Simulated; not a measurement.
CH4O2SeSi: molecular dynamics (part 1 of 2)

CH4O2SeSi, SMILES O[Si]1([SeH])CO1, computed with RKS PBE-d3bj/6-31G*.

The geometry comes from this level: PBE0-D4/def2-TZVP. Figures and captions count atoms from 1; the log counts them from 0 in places.

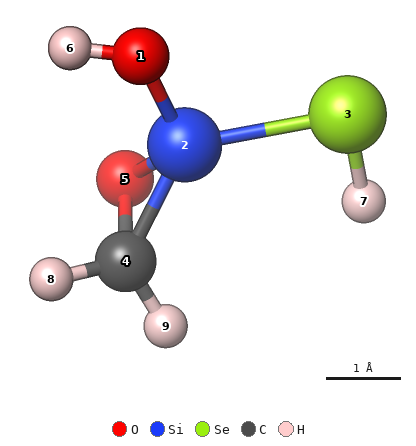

*The starting structure (ball-and-stick view, seen at a tilt; atoms are numbered from 1 in the order of the input).*

Bond lengths as drawn: C–H 1.09 Å, C–O 1.51 Å, C–Si 1.80 Å, H–O 0.96 Å, H–Se 1.47 Å, O–Si 1.63 to 1.64 Å and Se–Si 2.24 Å.

Key numbers:

- outcome: finished
- mean temperature over the second half: 346 K
- trajectory: 20 steps, 10 fs
- ensemble: nvt_nose_hoover
- temperature in the input: 700 K
- time step: 0.5 fs
- potential energy (last step): −78396.5773 eV
- mean-field energy (last step): −78396.3646 eV
- dispersion energy (last step): −0.2127 eV
- SCF solution under orbital rotations (last step): stable
- largest force (length of the vector) (last step): 2.185 eV/Å
- dipole moment (last step): 1.83 D
- hardware: 4 threads of Intel Xeon, 15 GiB of memory available, shared host
- wall time: 13 s (CPU time 45 s)
- peak memory: 0.18 GiB

So short a trajectory is not equilibrated. The temperature stays far from the 700 K of the thermostat over the second half: the run isn't equilibrated.

Input file:
```yaml
crystal:
  periodic: [false, false, false]
  atoms:
    - {symbol: O, position_ang: [-0.799025, 1.261194, 1.370449]}
    - {symbol: Si, position_ang: [0.063569, 0.401754, 0.292240]}
    - {symbol: Se, position_ang: [2.186677, 0.940523, 0.762649]}
    - {symbol: C, position_ang: [-0.495820, -1.067513, -0.577162]}
    - {symbol: O, position_ang: [-0.459205, 0.281685, -1.256223]}
    - {symbol: H, position_ang: [-1.749442, 1.303054, 1.244391]}
    - {symbol: H, position_ang: [2.666148, 0.064234, -0.314741]}
    - {symbol: H, position_ang: [-1.510386, -1.454077, -0.497019]}
    - {symbol: H, position_ang: [0.186184, -1.776954, -1.041585]}
basis:
  gaussian: {orbitals: "6-31G*"}
hamiltonian: {xc: {name: PBE}, dispersion: d3bj}
md: {timestep: 0.5 fs, n_steps: 20, ensemble: nvt_nose_hoover, temperature: 700, initial_velocities: maxwell_boltzmann, seed: 410}
```

Run as:
```bash
dft run in.yaml --threads 4 --pin off --events-out ev --progress --plain --max-ram 10444MiB
```

Log:
```
Functional definition: PBE
  name "PBE"
  cite "Perdew, Burke & Ernzerhof, Phys. Rev. Lett. 77, 3865 (1996) doi:10.1103/PhysRevLett.77.3865"
  parent pbe
  parameter kappa = 0.804
  parameter beta = 0.06672455060314922
  exchange = pbe_x(kappa = kappa, mu = beta*pi^2/3)
  correlation = pbe_c(beta = beta)
1187 factors; their error is unknown
mean field evaluation 1: about -78386.5714 eV, gradient 7.3e1 eV
mean field evaluation 2: about -78334.4456 eV, gradient 1.7e2 eV
mean field evaluation 4: about -78396.3200 eV, gradient 1.6e1 eV
mean field evaluation 8: about -78396.7940 eV, gradient 2.3e-1 eV
mean field evaluation 16: about -78396.6918 eV, gradient 1.4e-3 eV
mean field -78396.69176786 eV, -2881.0252832826 hartree, gradient 7.3e-5 eV, S^2 0.000000; 0 other end points of the search recorded, 0 dependent functions left out
the calculation of the forces begins
reference -78396.69180061 eV, -2881.0252844863 hartree; 37, 37 occupied and 70, 70 virtual orbitals, 1187 factors
md step     0: t =     0.00 fs  T =   700.0 K  F+E_penalty+E_count = -78396.90214912 eV  E_kin = 0.633374 eV  conserved = -78396.26877512 eV  (29 SCF iters)
these checks for a lower state are left out or cut short: starts, cluster_reference, orbital_swaps, neighbouring_geometries, increment
1187 factors; their error is unknown
mean field -78396.67339675 eV, -2881.0246081569 hartree, gradient 8.8e-6 eV, S^2 0.000000; 0 other end points of the search recorded, 0 dependent functions left out
[... from here on the field's lines of each further geometry are left out, up to the last ...]
md step     1: t =     0.50 fs  T =   680.0 K  F+E_penalty+E_count = -78396.88382799 eV  E_kin = 0.615307 eV  conserved = -78396.26852104 eV  (33 SCF iters)
md step     2: t =     1.00 fs  T =   643.0 K  F+E_penalty+E_count = -78396.84984785 eV  E_kin = 0.581840 eV  conserved = -78396.26800864 eV  (31 SCF iters)
md step     3: t =     1.50 fs  T =   597.5 K  F+E_penalty+E_count = -78396.80817015 eV  E_kin = 0.540611 eV  conserved = -78396.26756320 eV  (32 SCF iters)
md step     4: t =     2.00 fs  T =   550.8 K  F+E_penalty+E_count = -78396.76578093 eV  E_kin = 0.498395 eV  conserved = -78396.26739705 eV  (30 SCF iters)
md step     5: t =     2.50 fs  T =   506.3 K  F+E_penalty+E_count = -78396.72552419 eV  E_kin = 0.458096 eV  conserved = -78396.26745051 eV  (30 SCF iters)
md step     6: t =     3.00 fs  T =   463.5 K  F+E_penalty+E_count = -78396.68687106 eV  E_kin = 0.419406 eV  conserved = -78396.26750394 eV  (31 SCF iters)
md step     7: t =     3.50 fs  T =   421.9 K  F+E_penalty+E_count = -78396.64909867 eV  E_kin = 0.381756 eV  conserved = -78396.26740348 eV  (30 SCF iters)
md step     8: t =     4.00 fs  T =   383.0 K  F+E_penalty+E_count = -78396.61363384 eV  E_kin = 0.346560 eV  conserved = -78396.26716217 eV  (30 SCF iters)
md step     9: t =     4.50 fs  T =   350.6 K  F+E_penalty+E_count = -78396.58398648 eV  E_kin = 0.317204 eV  conserved = -78396.26690229 eV  (32 SCF iters)
md step    10: t =     5.00 fs  T =   328.7 K  F+E_penalty+E_count = -78396.56400062 eV  E_kin = 0.297409 eV  conserved = -78396.26674923 eV  (32 SCF iters)
md step    11: t =     5.50 fs  T =   319.8 K  F+E_penalty+E_count = -78396.55592659 eV  E_kin = 0.289350 eV  conserved = -78396.26677701 eV  (31 SCF iters)
md step    12: t =     6.00 fs  T =   323.3 K  F+E_penalty+E_count = -78396.55927164 eV  E_kin = 0.292537 eV  conserved = -78396.26698653 eV  (31 SCF iters)
md step    13: t =     6.50 fs  T =   335.7 K  F+E_penalty+E_count = -78396.57074271 eV  E_kin = 0.303733 eV  conserved = -78396.26732192 eV  (31 SCF iters)
md step    14: t =     7.00 fs  T =   351.3 K  F+E_penalty+E_count = -78396.58512906 eV  E_kin = 0.317829 eV  conserved = -78396.26768337 eV  (31 SCF iters)
md step    15: t =     7.50 fs  T =   364.0 K  F+E_penalty+E_count = -78396.59684669 eV  E_kin = 0.329353 eV  conserved = -78396.26795889 eV  (30 SCF iters)
md step    16: t =     8.00 fs  T =   369.4 K  F+E_penalty+E_count = -78396.60171377 eV  E_kin = 0.334220 eV  conserved = -78396.26805116 eV  (33 SCF iters)
md step    17: t =     8.50 fs  T =   366.1 K  F+E_penalty+E_count = -78396.59847669 eV  E_kin = 0.331224 eV  conserved = -78396.26791089 eV  (31 SCF iters)
md step    18: t =     9.00 fs  T =   356.7 K  F+E_penalty+E_count = -78396.58954066 eV  E_kin = 0.322733 eV  conserved = -78396.26757149 eV  (30 SCF iters)
md step    19: t =     9.50 fs  T =   347.1 K  F+E_penalty+E_count = -78396.58037686 eV  E_kin = 0.314084 eV  conserved = -78396.26716882 eV  (32 SCF iters)
the calculation of the forces begins
reference -78396.36464518 eV, -2881.0132617459 hartree; 37, 37 occupied and 70, 70 virtual orbitals, 1187 factors
1187 factors; their error is unknown
mean field evaluation 192: about -78396.4599 eV, gradient 5.5e-2 eV
mean field -78396.36461267 eV, -2881.0132605512 hartree, gradient 2.6e-5 eV, S^2 0.000000; 1 other end points of the search recorded, 0 dependent functions left out
the calculation of the forces begins
reference -78396.36464518 eV, -2881.0132617459 hartree; 37, 37 occupied and 70, 70 virtual orbitals, 1187 factors
md step    20: t =    10.00 fs  T =   344.1 K  F+E_penalty+E_count = -78396.57730903 eV  E_kin = 0.311378 eV  conserved = -78396.26692406 eV  (30 SCF iters)
```

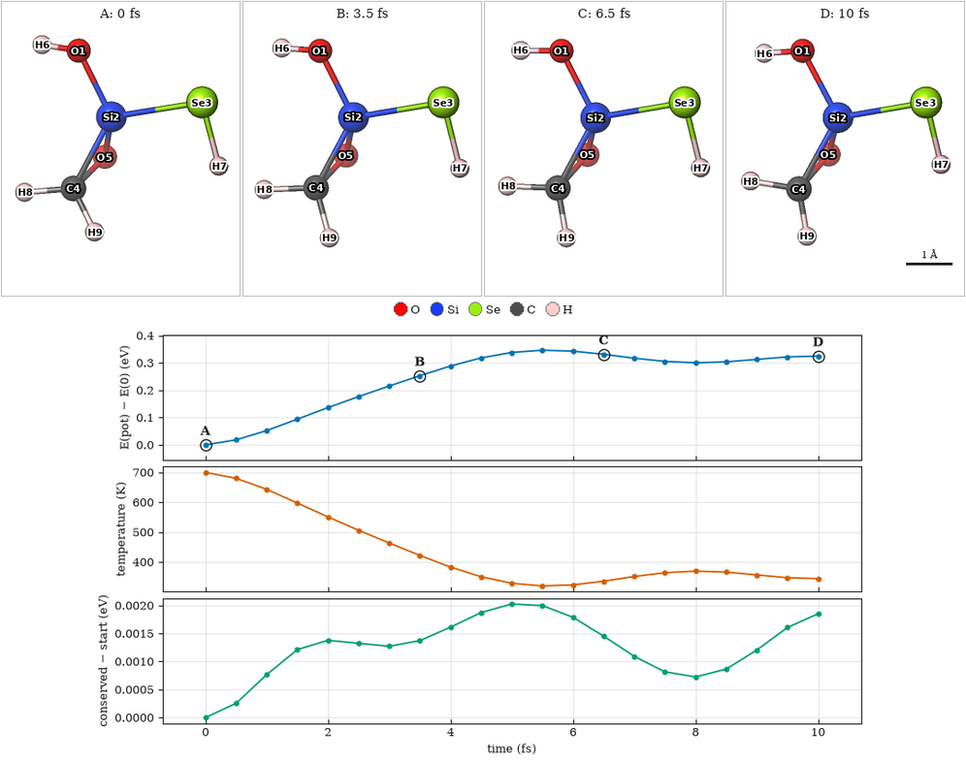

*Frames of the molecular dynamics (ball-and-stick, seen at a tilt) above the curves, on which the letters mark them.*

The trajectory kept here has 21 frames over 10 fs. The temperature starts at 700 K, ranges from 320 to 700 K and averages 346 K over the second half. The potential energy ends 0.325 eV above its first value. The conserved quantity stays within 0.002 eV. After an unweighted best fit of the last frame on the first, the root-mean-square displacement is 0.16 Å, and H9 has moved furthest (0.28 Å).

```
Total energy: -78396.57734154 eV, -2881.0210781931 hartree
Atom 0 at    -0.829106     1.269933     1.341308 Å, force     1.709706     0.011976     0.441778 eV/Å
Atom 1 at     0.109945     0.403575     0.274245 Å, force     0.266123     0.438733     1.693770 eV/Å
Atom 2 at     2.179760     0.935334     0.765412 Å, force     0.841856     0.531686     0.514493 eV/Å
Atom 3 at    -0.455242    -1.087184    -0.559810 Å, force    -0.975313     0.982100     0.838880 eV/Å
Atom 4 at    -0.484209     0.312790    -1.218135 Å, force    -0.642150    -0.184268    -2.080663 eV/Å
Atom 5 at    -1.745937     1.111184     1.177029 Å, force    -1.756357    -0.140365    -0.210562 eV/Å
Atom 6 at     2.544406     0.161168    -0.425502 Å, force     0.331268    -0.274537    -0.389864 eV/Å
Atom 7 at    -1.458751    -1.317636    -0.238625 Å, force    -0.942487    -0.418224     0.042522 eV/Å
Atom 8 at    -0.106669    -1.860697    -1.185708 Å, force     1.167354    -0.947101    -0.850354 eV/Å
Dipole moment:    -0.170645    -0.336273     0.047079 e Å
```

Trajectory as extended XYZ (Å, eV, eV/Å), 21 frames, from step=0 to step=20:
```
9
Properties=species:S:1:pos:R:3:forces:R:3 step=0 time_fs=0.0 energy=-78396.90215 temperature=700.0
O    -0.7990    1.2612    1.3704    0.2644   0.5821   0.9008
Si    0.0636    0.4018    0.2922    0.6390  -0.0739   0.5209
Se    2.1867    0.9405    0.7626    0.2416   0.3629   0.4228
C    -0.4958   -1.0675   -0.5772   -0.0442  -0.4697   0.0539
O    -0.4592    0.2817   -1.2562   -0.3407   0.3437  -1.2752
H    -1.7494    1.3031    1.2444   -0.7755   0.0036  -0.1472
H     2.6661    0.0642   -0.3147    0.1465  -0.2719  -0.3289
H    -1.5104   -1.4541   -0.4970   -0.3679  -0.1786   0.0225
H     0.1862   -1.7770   -1.0416    0.2368  -0.2983  -0.1695
9
Properties=species:S:1:pos:R:3:forces:R:3 step=1 time_fs=0.5 energy=-78396.88383 temperature=680.0
O    -0.8006    1.2613    1.3682    0.8862   0.5108   0.9186
Si    0.0650    0.4014    0.2896    0.7650   0.0649   0.8634
Se    2.1861    0.9403    0.7629    0.3188   0.2417   0.2631
C    -0.4917   -1.0639   -0.5756   -0.3267  -1.0369  -0.0765
O    -0.4593    0.2829   -1.2505   -0.4194   0.3355  -1.5548
H    -1.7406    1.2922    1.2421   -1.3810   0.0286  -0.2104
H     2.6614    0.0633   -0.3286    0.0898  -0.1475  -0.1755
H    -1.5158   -1.4554   -0.4829   -0.0618   0.0032   0.0022
H     0.1677   -1.7993   -1.0556    0.1292  -0.0002  -0.0301
9
Properties=species:S:1:pos:R:3:forces:R:3 step=2 time_fs=1.0 energy=-78396.84985 temperature=643.0
O    -0.8020    1.2614    1.3660    1.3371   0.4598   0.9203
Si    0.0665    0.4010    0.2870    0.8849   0.2020   1.2014
Se    2.1856    0.9401    0.7631    0.3972   0.1200   0.0989
C    -0.4877   -1.0606   -0.5740   -0.5859  -1.6030  -0.2157
O    -0.4595    0.2842   -1.2451   -0.5006   0.3245  -1.8306
H    -1.7350    1.2814    1.2392   -1.8127   0.0342  -0.2552
H     2.6568    0.0620   -0.3429    0.0330  -0.0220  -0.0169
H    -1.5214   -1.4568   -0.4687    0.2248   0.1730  -0.0235
H     0.1496   -1.8216   -1.0696    0.0222   0.3116   0.1213
9
Properties=species:S:1:pos:R:3:forces:R:3 step=3 time_fs=1.5 energy=-78396.80817 temperature=597.5
O    -0.8033    1.2616    1.3640    1.5177   0.4271   0.8950
Si    0.0681    0.4007    0.2845    0.9955   0.3333   1.5270
Se    2.1851    0.9399    0.7633    0.4736   0.0046  -0.0609
C    -0.4838   -1.0575   -0.5725   -0.8181  -2.1329  -0.3513
O    -0.4598    0.2856   -1.2399   -0.5825   0.3109  -2.0979
H    -1.7337    1.2707    1.2358   -1.9712   0.0240  -0.2688
H     2.6523    0.0607   -0.3572   -0.0201   0.0980   0.1384
H    -1.5265   -1.4578   -0.4546    0.4709   0.3218  -0.0516
H     0.1315   -1.8431   -1.0833   -0.0657   0.6133   0.2701
9
Properties=species:S:1:pos:R:3:forces:R:3 step=4 time_fs=2.0 energy=-78396.76578 temperature=550.8
O    -0.8043    1.2619    1.3621    1.3884   0.4044   0.8376
Si    0.0697    0.4004    0.2822    1.0936   0.4547   1.8325
Se    2.1846    0.9397    0.7636    0.5457  -0.0992  -0.2090
C    -0.4800   -1.0549   -0.5710   -1.0211  -2.5986  -0.4728
O    -0.4602    0.2869   -1.2351   -0.6633   0.2951  -2.3518
H    -1.7372    1.2601    1.2317   -1.8171   0.0073  -0.2448
H     2.6478    0.0596   -0.3712   -0.0669   0.2071   0.2830
H    -1.5304   -1.4579   -0.4407    0.6643   0.4440  -0.0791
H     0.1132   -1.8632   -1.0964   -0.1236   0.8852   0.4043
```
